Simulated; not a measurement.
## Geometry relaxation, with input and output: CeTe₃ (part 1 of 2)

System: CeTe₃ (Cmcm, 8 atoms in the cell).
Method: DFT r2SCAN, scalar-relativistic, plane waves, PAW, no spin polarisation.

The structure derives from an entry of the Crystallography Open Database.

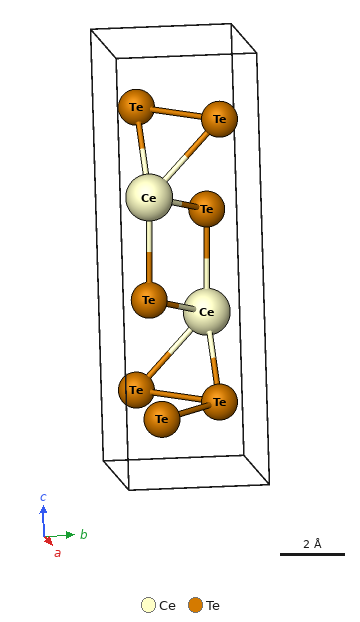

*The starting structure (ball-and-stick view of the reduced cell, seen slightly off an axis).*

Results in brief:

- outcome: converged
- space group (tolerance 0.01 Å): Cmcm (63)
- electrons treated: 120
- free energy: −55157.0787 eV
- Fermi energy: 10.014 eV
- gap on the k-point mesh: none (metallic)
- pressure: −0.55 GPa
- final volume: 261.79 Å³
- largest force (length of the vector) at the end: 0.010 eV/Å
- final cell: a = 4.425 Å, b = 13.484 Å, c = 13.484 Å, α = 161.01°, β = 90.00°, γ = 90.00°
- hardware: 4 threads of Arm Neoverse V1, 24 GiB of memory available, shared host
- wall time: 11 min (CPU time 43 min)
- peak memory: 2.3 GiB

Notes:

The f shell of Ce is treated without spin polarisation, U or localised f states, so volume, moduli and energies can differ much from those of the real material.

Input file:
```yaml
crystal:
  lattice:
    - [4.473592901, 0.0, 0.0]
    - [0.0, 13.3583947528, 2.1903508172]
    - [0.0, -13.3583947528, 2.1903508172]
  atoms:
    - { symbol: Ce, position: [0.75, 0.091934853, 0.7498194358] }
    - { symbol: Ce, position: [0.25, 0.7498194358, 0.091934853] }
    - { symbol: Te, position: [0.25, 1.0013701796, 0.8403311946] }
    - { symbol: Te, position: [0.75, 0.8403311946, 1.0013701796] }
    - { symbol: Te, position: [0.25, 0.3404519735, 0.5012561124] }
    - { symbol: Te, position: [0.75, 0.5012561124, 0.3404519735] }
    - { symbol: Te, position: [0.75, 0.215089258, 0.6267469932] }
    - { symbol: Te, position: [0.25, 0.6267469932, 0.215089258] }
basis:
  ecutwfc: 500
  ecutrho_ratio: 4
kpoints:
  mp_grid: { grid: [6, 8, 8] }
hamiltonian:
  xc: r2scan
scf:
  occupations: { method: gaussian, width: 0.05 }
output:
  forces: true
  stress: true
  eigenvalues: true
relax:
  f_tol: 0.02
  max_steps: 40
  cell: { stress_tol: 0.2, fix: [volume] }
```

Launch command:
```bash
dft run input.yaml --threads 4 --pin off --max-ram 8192MiB --backend cpu --events-out ev --progress --plain --runs-dir out
```

Log:
```
basis.fft_grid_basis auto: the FFT boxes are laid along the combinations [[1, 0, 0], [0, 1, 1], [0, 0, 1]] of the cell's own vectors, 4.474, 4.381 and 13.537 Å long. The dense box has 36×32×100 points. Along the cell's own vectors, as sized, it would have 36×100×100, 3.12 times as many. Of the 4 symmetry operations that the crystal satisfies within crystal.symmetry.tolerance (time reversal apart; of a slab, those that keep its plane) the dense box along the cell's own vectors carries 4, and the one as laid loses 2 of those. basis.fft_grid_basis: typed keeps the cell's own vectors: state it where this run's energies or levels are differenced outside the engine with another run's, or held beside a run that keeps those vectors.
band count auto-derived: 79 (N_el = 120.0; filled up to band 60; 72 by the electrons, moments and atoms)
Engine: dft, aarch64-unknown-linux-gnu
Pseudopotentials: kind: paw
Pseudopotential: Ce, paw, valence charge 12, recommended cutoff 500 eV (meta_gga), Ce.paw
Pseudopotential: Te, paw, valence charge 16, recommended cutoff 500 eV (meta_gga), Te.paw
Functional definition: r2SCAN
  parameter k0 = 0.174
  parameter k1 = 0.065
  parameter a1 = 4.9479
  exchange = r2scan_x(k0 = k0, k1 = k1, a1 = a1)
  correlation = r2scan_c
this run first makes a single point of its starting geometry, whose open f shells choose their order, for its own SCFs to start from. `scf.lower_state_search: off` leaves that single point out
Crystal: 8 atoms, lattice volume = 261.791 Å³
Basis set: ecut = 500 eV, 6623 PW (Γ), FFT grids on a1, a2+a3, a3, exchange–correlation on 144×128×400 points (64 copies of the dense FFT grid, shifted against one another)
Bands: 79, of which v1, the nominal top of the filled ones, is band 60 counted from 1 (59 counted from 0)
Symmetry: 4 space group operations
Space group: Ama2 (ITA 40), of the structure as read, at distance tolerance 6.4e-5 Å
k-points: 84 of 384 (time reversal used)
Non-local potential: Ce, projectors of the file, l = 0: 3, l = 1: 2, l = 2: 2, l = 3: 3
Non-local potential: Te, projectors of the file, l = 0: 2, l = 1: 2, l = 2: 2, l = 3: 2
PAW form: soft (Blöchl's): semilocal exchange-correlation on the pseudo side does not see the compensation charge
PAW frozen core: Ce, regenerated for the run's functional (the file was generated under x = pbe(κ = 0.804, μ = 0.2195149727645171), c = pbe(β = 0.06672455060314922))
PAW frozen core: Te, regenerated for the run's functional (the file was generated under x = pbe(κ = 0.804, μ = 0.2195149727645171), c = pbe(β = 0.06672455060314922))
PAW one-centre angular grid: Ce, 2702 points (default); XC on 160 Gauss nodes
PAW one-centre angular grid: Te, 590 points (default); XC on 160 Gauss nodes
Initial density: superposition of atomic densities (chi_scale 0.1, normalization cell, long waves 44 % of neutral atoms (reshape's long-wave potential 1.44 eV rms, cloud 3.42 Å wide))
Initial wavefunctions: pseudopotential atomic-orbital guess
Functional: x = r2scan, c = r2scan; τ floored in thin density (d = 2e-4 eV/Å³)
SCF iter   1: F=—  HF=-55161.738661 eV  |F-HF|=—  |Δ(HF+E_count)|=         —  Δρ=8.35e-2  dr2=3.26e1  dr2_τ=7.52e-2  ethr=3.10e-3  ⟨swp⟩=6.1  Hψ=28540  notcnv=0
preconditioner: auto → LDOS  [metal: Δε(μ)=0.003 eV  Ē_g=6.898 eV  σ=0.050 eV  W_gap=0.03  n_scr=68 (ndim 8)  ℏωp=15.2 eV  f_vac=0.060  D(μ)=8.20/eV (n_scr^D=68)  β→1.0]
SCF iter   2: F=—  HF=-55161.237362 eV  |F-HF|=—  |Δ(HF+E_count)|=   5.01e-1  Δρ=3.53e-2  dr2=4.77e0  dr2_τ=2.38e-1  ethr=3.10e-3  ⟨swp⟩=4.1  Hψ=16980  notcnv=0  defer=469
SCF iter   3: F=—  HF=-55157.118216 eV  |F-HF|=—  |Δ(HF+E_count)|=    4.12e0  Δρ=1.07e-2  dr2=4.82e-1  dr2_τ=1.79e-2  ethr=3.10e-3  ⟨swp⟩=4.1  Hψ=15259  notcnv=0  defer=360
SCF iter   4: F=—  HF=-55157.032545 eV  |F-HF|=—  |Δ(HF+E_count)|=   8.57e-2  Δρ=2.80e-3  dr2=2.90e-2  dr2_τ=1.43e-3  ethr=4.01e-4  ⟨swp⟩=2.8  Hψ=13832  notcnv=0  defer=374
SCF iter   5: F=—  HF=-55157.032382 eV  |F-HF|=—  |Δ(HF+E_count)|=   1.63e-4  Δρ=1.03e-3  dr2=6.91e-3  dr2_τ=1.15e-4  ethr=2.42e-5  ⟨swp⟩=2.0  Hψ=12226  notcnv=0  defer=374
SCF iter   6: F=—  HF=-55157.032976 eV  |F-HF|=—  |Δ(HF+E_count)|=         —  Δρ=3.14e-3  dr2=1.13e-2  dr2_τ=8.60e-4  ethr=5.76e-6  ⟨swp⟩=2.0  Hψ=10818  notcnv=0  defer=374
Mixer restart at iter 6: flushing history
iteration 6: the lowest order of the open f orbitals that was found in this iteration's bands is taken; no other order was found there
SCF iter   7: F=—  HF=-55157.060941 eV  |F-HF|=—  |Δ(HF+E_count)|=   2.80e-2  Δρ=9.46e-4  dr2=1.02e-3  dr2_τ=6.40e-5  ethr=5.76e-6  ⟨swp⟩=2.0  Hψ=10172  notcnv=0  defer=374
SCF iter   8: F=—  HF=-55157.064012 eV  |F-HF|=—  |Δ(HF+E_count)|=   3.07e-3  Δρ=5.30e-4  dr2=1.68e-3  dr2_τ=3.41e-5  ethr=8.54e-7  ⟨swp⟩=2.3  Hψ=12459  notcnv=0  defer=374
SCF iter   9: F=—  HF=-55157.063848 eV  |F-HF|=—  |Δ(HF+E_count)|=   1.64e-4  Δρ=8.90e-5  dr2=4.16e-5  dr2_τ=4.34e-7  ethr=8.54e-7  ⟨swp⟩=2.0  Hψ=10004  notcnv=0  defer=374
SCF iter  10: F=—  HF=-55157.063858 eV  |F-HF|=—  |Δ(HF+E_count)|=         —  Δρ=3.65e-5  dr2=7.41e-6  dr2_τ=1.59e-7  ethr=3.47e-8  ⟨swp⟩=2.0  Hψ=9011  notcnv=0  defer=374
Mixer restart at iter 10: flushing history
SCF iter  11: F=—  HF=-55157.063858 eV  |F-HF|=—  |Δ(HF+E_count)|=   4.99e-7  Δρ=2.86e-5  dr2=4.87e-6  dr2_τ=1.00e-7  ethr=6.18e-9  ⟨swp⟩=2.1  Hψ=11664  notcnv=0  defer=374
SCF iter  12: F=—  HF=-55157.063857 eV  |F-HF|=—  |Δ(HF+E_count)|=   1.11e-6  Δρ=5.79e-6  dr2=2.36e-7  dr2_τ=2.08e-9  ethr=4.06e-9  ⟨swp⟩=2.0  Hψ=9978  notcnv=0  defer=374
SCF iter  13: F=-55157.063857 eV  HF=-55157.063857 eV  |F-HF|=2.44e-8  |Δ(HF+E_count)|=   1.10e-7  Δρ=3.69e-6  dr2=4.37e-8  dr2_τ=2.00e-9  ethr=8.33e-11  ⟨swp⟩=1.2  Hψ=16011  notcnv=0
SCF 1 converged in 13 iterations: F = -55157.063857 eV  dr2 = 4.37e-8
  greatest PAW one-centre occupation: 0.997 electrons in one spin orbital (limit 2), on the Te atom at site 5 (counted from 0), in its partial waves of l = 2
this run first made a single point of its starting geometry. It occupied open shells automatically (`scf.initial_density.shell_occupations`). This run's own SCFs start from that state's density.
Initial density: read from a saved state, or passed on in memory by an earlier SCF of this step, an earlier step, the calling program or the single point that the run made first
iter 1 solved again at ethr=1.00e-6 eV; its pass at ethr=3.10e-3 eV (dr2=1.20e-3 eV) is discarded
SCF iter   1: F=—  HF=-55157.063892 eV  |F-HF|=—  |Δ(HF+E_count)|=         —  Δρ=4.99e-6  dr2=5.64e-8  dr2_τ=4.21e-9  ethr=1.00e-6  ⟨swp⟩=3.0  Hψ=40870  notcnv=0
eigensolver tolerance schedule: the retry pair's looser diagonalisation over-reported the residual by 21277.50 of it (diagonalisation noise at an unbounded share of the residual, at the tolerance the schedule requests for it); recorded, not acted on — ethr = c·dr2/N_el stays at c = 1.0e-1
preconditioner: auto → LDOS  [metal: Δε(μ)=0.008 eV  Ē_g=5.989 eV  σ=0.050 eV  W_gap=0.09  n_scr=68 (ndim 8)  ℏωp=15.2 eV  f_vac=0.066  D(μ)=16.31/eV (n_scr^D=176)  β→1.0]
SCF iter   2: F=—  HF=-55157.063857 eV  |F-HF|=—  |Δ(HF+E_count)|=   3.50e-5  Δρ=5.94e-6  dr2=7.06e-8  dr2_τ=4.29e-9  ethr=4.70e-11  ⟨swp⟩=9.9  Hψ=37307  notcnv=0
SCF iter   3: F=-55157.063857 eV  HF=-55157.063857 eV  |F-HF|=6.94e-9  |Δ(HF+E_count)|=   4.42e-8  Δρ=2.09e-6  dr2=7.91e-9  dr2_τ=8.81e-10  ethr=4.70e-11  ⟨swp⟩=2.1  Hψ=22084  notcnv=0
SCF 2 converged in 3 iterations: F = -55157.063857 eV  dr2 = 7.91e-9
  greatest PAW one-centre occupation: 0.997 electrons in one spin orbital (limit 2), on the Te atom at site 4 (counted from 0), in its partial waves of l = 2
relax step   1: F+E_penalty+E_count = -55157.06385724 eV  Δ(F+E_penalty+E_count) = +0.000e0 eV  max|allowed force component| = 7.011e-2 eV/Å  Δτ_max = 0.0000 Å  P = -0.168 GPa  Ω = 261.791 Å³  fix = [volume]  reactions: volume -0.168 GPa  (3 SCF iters, dr2 threshold 1.00e-7 eV, accepted)
Basis set: ecut = 500 eV, 6669 PW (Γ), FFT grids on a1, a2+a3, a3, exchange–correlation on 144×128×400 points (64 copies of the dense FFT grid, shifted against one another)
Initial density: handed on by an earlier stage of this run
Initial wavefunctions: those handed on with the density
iter 1 solved again at ethr=1.37e-4 eV; its pass at ethr=3.10e-3 eV (dr2=1.64e-1 eV) is discarded
SCF iter   1: F=—  HF=-55156.966766 eV  |F-HF|=—  |Δ(HF+E_count)|=         —  Δρ=5.64e-3  dr2=1.65e-1  dr2_τ=4.39e-1  ethr=1.37e-4  ⟨swp⟩=2.1  Hψ=33189  notcnv=0
preconditioner: auto → LDOS  [metal: Δε(μ)=0.004 eV  Ē_g=5.953 eV  σ=0.050 eV  W_gap=0.05  n_scr=68 (ndim 8)  ℏωp=15.2 eV  f_vac=0.053  D(μ)=13.73/eV (n_scr^D=118)  β→1.0]
SCF iter   2: F=—  HF=-55157.099223 eV  |F-HF|=—  |Δ(HF+E_count)|=   1.32e-1  Δρ=3.35e-3  dr2=1.06e-1  dr2_τ=1.88e-3  ethr=1.37e-4  ⟨swp⟩=3.2  Hψ=13957  notcnv=0  defer=1
SCF iter   3: F=—  HF=-55157.076482 eV  |F-HF|=—  |Δ(HF+E_count)|=   2.27e-2  Δρ=6.75e-4  dr2=9.85e-4  dr2_τ=2.74e-4  ethr=8.82e-5  ⟨swp⟩=2.9  Hψ=12975  notcnv=0  defer=8
SCF iter   4: F=—  HF=-55157.076701 eV  |F-HF|=—  |Δ(HF+E_count)|=   2.18e-4  Δρ=3.40e-4  dr2=2.80e-4  dr2_τ=5.71e-6  ethr=8.21e-7  ⟨swp⟩=2.0  Hψ=8939  notcnv=0  defer=8
SCF iter   5: F=—  HF=-55157.076691 eV  |F-HF|=—  |Δ(HF+E_count)|=   1.02e-5  Δρ=2.15e-4  dr2=8.20e-5  dr2_τ=2.40e-6  ethr=2.33e-7  ⟨swp⟩=2.0  Hψ=8379  notcnv=0  defer=8
SCF iter   6: F=—  HF=-55157.076679 eV  |F-HF|=—  |Δ(HF+E_count)|=   1.17e-5  Δρ=4.80e-5  dr2=3.46e-6  dr2_τ=2.65e-7  ethr=6.84e-8  ⟨swp⟩=2.0  Hψ=7470  notcnv=0  defer=8
SCF iter   7: F=—  HF=-55157.076681 eV  |F-HF|=—  |Δ(HF+E_count)|=   2.21e-6  Δρ=3.07e-5  dr2=2.92e-6  dr2_τ=4.02e-8  ethr=5.53e-10  ⟨swp⟩=8.1  Hψ=31590  notcnv=0
SCF iter   8: F=-55157.076682 eV  HF=-55157.076682 eV  |F-HF|=8.46e-9  |Δ(HF+E_count)|=   5.36e-7  Δρ=7.39e-6  dr2=1.13e-7  dr2_τ=5.99e-9  ethr=5.53e-10  ⟨swp⟩=3.5  Hψ=22787  notcnv=0
SCF 3 converged in 8 iterations: F = -55157.076682 eV  dr2 = 1.13e-7
  greatest PAW one-centre occupation: 0.997 electrons in one spin orbital (limit 2), on the Te atom at site 2 (counted from 0), in its partial waves of l = 2
relax step   2: F+E_penalty+E_count = -55157.07668153 eV  Δ(F+E_penalty+E_count) = -1.282e-2 eV  max|allowed force component| = 5.406e-2 eV/Å  Δτ_max = 0.0602 Å  P = -0.716 GPa  Ω = 261.791 Å³  energy of the carried Pulay correction = +3.550e-17 eV  fix = [volume]  reactions: volume -0.716 GPa  (8 SCF iters, dr2 threshold 6.63e-7 eV, accepted)
iter 1 solved again at ethr=8.75e-6 eV; its pass at ethr=3.10e-3 eV (dr2=1.05e-2 eV) is discarded
SCF iter   1: F=—  HF=-55157.062488 eV  |F-HF|=—  |Δ(HF+E_count)|=         —  Δρ=1.46e-3  dr2=1.06e-2  dr2_τ=5.19e-2  ethr=8.75e-6  ⟨swp⟩=2.0  Hψ=26052  notcnv=0
preconditioner: auto → LDOS  [metal: Δε(μ)=0.007 eV  Ē_g=5.922 eV  σ=0.050 eV  W_gap=0.08  n_scr=68 (ndim 8)  ℏωp=15.2 eV  f_vac=0.059  D(μ)=15.90/eV (n_scr^D=176)  β→1.0]
SCF iter   2: F=—  HF=-55157.081437 eV  |F-HF|=—  |Δ(HF+E_count)|=   1.89e-2  Δρ=1.24e-3  dr2=1.65e-2  dr2_τ=1.60e-4  ethr=8.75e-6  ⟨swp⟩=2.5  Hψ=13357  notcnv=0
SCF iter   3: F=—  HF=-55157.078639 eV  |F-HF|=—  |Δ(HF+E_count)|=   2.80e-3  Δρ=2.02e-4  dr2=6.78e-5  dr2_τ=2.63e-5  ethr=8.75e-6  ⟨swp⟩=2.0  Hψ=12045  notcnv=0
SCF iter   4: F=—  HF=-55157.078640 eV  |F-HF|=—  |Δ(HF+E_count)|=   1.37e-6  Δρ=5.99e-5  dr2=1.01e-5  dr2_τ=3.87e-7  ethr=5.65e-8  ⟨swp⟩=2.0  Hψ=8973  notcnv=0
SCF iter   5: F=—  HF=-55157.078642 eV  |F-HF|=—  |Δ(HF+E_count)|=   1.36e-6  Δρ=3.86e-5  dr2=3.37e-6  dr2_τ=1.20e-7  ethr=8.39e-9  ⟨swp⟩=2.7  Hψ=12065  notcnv=0
SCF iter   6: F=—  HF=-55157.078641 eV  |F-HF|=—  |Δ(HF+E_count)|=   1.24e-7  Δρ=1.52e-5  dr2=7.02e-7  dr2_τ=1.50e-8  ethr=2.81e-9  ⟨swp⟩=1.2  Hψ=6662  notcnv=0
SCF iter   7: F=-55157.078641 eV  HF=-55157.078641 eV  |F-HF|=5.55e-8  |Δ(HF+E_count)|=   2.59e-8  Δρ=6.92e-6  dr2=1.01e-7  dr2_τ=3.21e-9  ethr=1.52e-10  ⟨swp⟩=7.0  Hψ=27015  notcnv=0
SCF 4 converged in 7 iterations: F = -55157.078641 eV  dr2 = 1.01e-7
relax step   3: F+E_penalty+E_count = -55157.07864135 eV  Δ(F+E_penalty+E_count) = -1.960e-3 eV  max|allowed force component| = 9.639e-3 eV/Å  Δτ_max = 0.0272 Å  P = -0.550 GPa  Ω = 261.791 Å³  fix = [volume]  reactions: volume -0.550 GPa  (7 SCF iters, dr2 threshold 1.83e-7 eV, accepted)
Basis set: ecut = 500 eV, 6669 PW (Γ), FFT grids on a1, a2+a3, a3, exchange–correlation on 144×144×400 points (64 copies of the dense FFT grid, shifted against one another)
Initial wavefunctions: pseudopotential atomic-orbital guess (no wavefunctions were taken with the density)
iter 1 solved again at ethr=1.02e-6 eV; its pass at ethr=3.10e-3 eV (dr2=1.23e-3 eV) is discarded
SCF iter   1: F=—  HF=-55157.078738 eV  |F-HF|=—  |Δ(HF+E_count)|=         —  Δρ=1.80e-5  dr2=1.70e-7  dr2_τ=4.79e-7  ethr=1.02e-6  ⟨swp⟩=3.0  Hψ=41086  notcnv=0
eigensolver tolerance schedule: the retry pair's looser diagonalisation over-reported the residual by 7246.63 of it (diagonalisation noise at an unbounded share of the residual, at the tolerance the schedule requests for it); recorded, not acted on — ethr = c·dr2/N_el stays at c = 1.0e-1
preconditioner: auto → LDOS  [metal: Δε(μ)=0.007 eV  Ē_g=5.928 eV  σ=0.050 eV  W_gap=0.08  n_scr=68 (ndim 8)  ℏωp=15.2 eV  f_vac=0.059  D(μ)=15.30/eV (n_scr^D=158)  β→1.0]
SCF iter   2: F=—  HF=-55157.078706 eV  |F-HF|=—  |Δ(HF+E_count)|=   3.22e-5  Δρ=1.05e-5  dr2=1.49e-7  dr2_τ=7.45e-9  ethr=1.41e-10  ⟨swp⟩=3.9  Hψ=17382  notcnv=0
SCF iter   3: F=—  HF=-55157.078706 eV  |F-HF|=—  |Δ(HF+E_count)|=   7.33e-8  Δρ=4.91e-6  dr2=3.24e-8  dr2_τ=1.68e-9  ethr=1.24e-10  ⟨swp⟩=2.0  Hψ=9992  notcnv=0
SCF iter   4: F=—  HF=-55157.078706 eV  |F-HF|=—  |Δ(HF+E_count)|=   6.43e-9  Δρ=1.89e-6  dr2=6.38e-9  dr2_τ=1.64e-10  ethr=2.70e-11  ⟨swp⟩=2.3  Hψ=11109  notcnv=0
SCF iter   5: F=—  HF=-55157.078706 eV  |F-HF|=—  |Δ(HF+E_count)|=  8.88e-10  Δρ=1.24e-6  dr2=5.54e-9  dr2_τ=6.70e-11  ethr=5.31e-12  ⟨swp⟩=2.7  Hψ=10671  notcnv=0
SCF iter   6: F=—  HF=-55157.078706 eV  |F-HF|=—  |Δ(HF+E_count)|=  5.82e-11  Δρ=5.75e-7  dr2=1.42e-9  dr2_τ=4.52e-11  ethr=4.62e-12  ⟨swp⟩=2.0  Hψ=7505  notcnv=0
SCF iter   7: F=-55157.078706 eV  HF=-55157.078706 eV  |F-HF|=4.07e-10  |Δ(HF+E_count)|=  1.46e-11  Δρ=3.55e-7  dr2=3.51e-10  dr2_τ=1.01e-11  ethr=1.07e-12  ⟨swp⟩=5.1  Hψ=21644  notcnv=0
SCF 5 converged in 7 iterations: F = -55157.078706 eV  dr2 = 3.51e-10
relax step   4: F+E_penalty+E_count = -55157.07870596 eV  Δ(F+E_penalty+E_count) = -6.461e-5 eV  max|allowed force component| = 9.598e-3 eV/Å  Δτ_max = 0.0000 Å  P = -0.550 GPa  Ω = 261.791 Å³  fix = [volume]  reactions: volume -0.550 GPa  stress off target by 2.26e-2 GPa on what of the cell is left free  SCF on the basis re-selected at this cell (its energy is not comparable with the rows above)  (7 SCF iters)
```
